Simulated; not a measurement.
# Phonon branches of AlN

AlN (space group P6₃/mmc, No. 194); a = 3.276 Å and c = 4.101 Å. The phonons were computed with LDA by density-functional perturbation theory on 3 × 3 × 4 wavevectors, at the computed lattice constants. The density of states is smoothed a little.

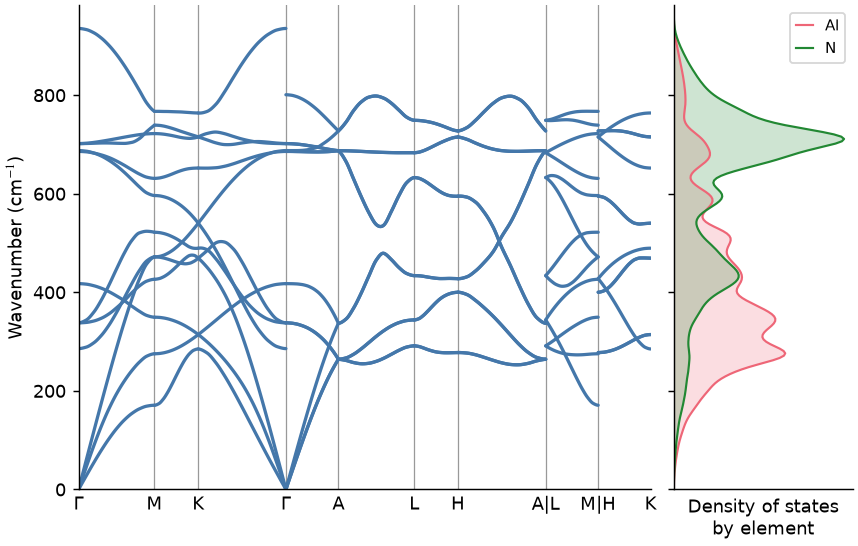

The highest frequency on these lines is 935 cm⁻¹, at Γ. In the lowest 30 % of the frequency range Al has 79 % of the density of states, in the highest quarter N has 84 %. The zero-point energy comes to 94 meV per atom. The LO–TO splitting is included. It puts the highest mode at Γ, approached from M, at 935 cm⁻¹; without it all modes there would lie at 702 cm⁻¹ or below. The splitting depends on the direction from which Γ is reached, so some branches jump there.

AlN normally takes another structure (P6₃mc).

Run time: 76 s on 4 threads of Arm Neoverse V1, shared host (DFPT phonons, LDA, AlN, 4 atoms, k-mesh 9×9×8, cutoff 420 eV, q-mesh 3×3×4).
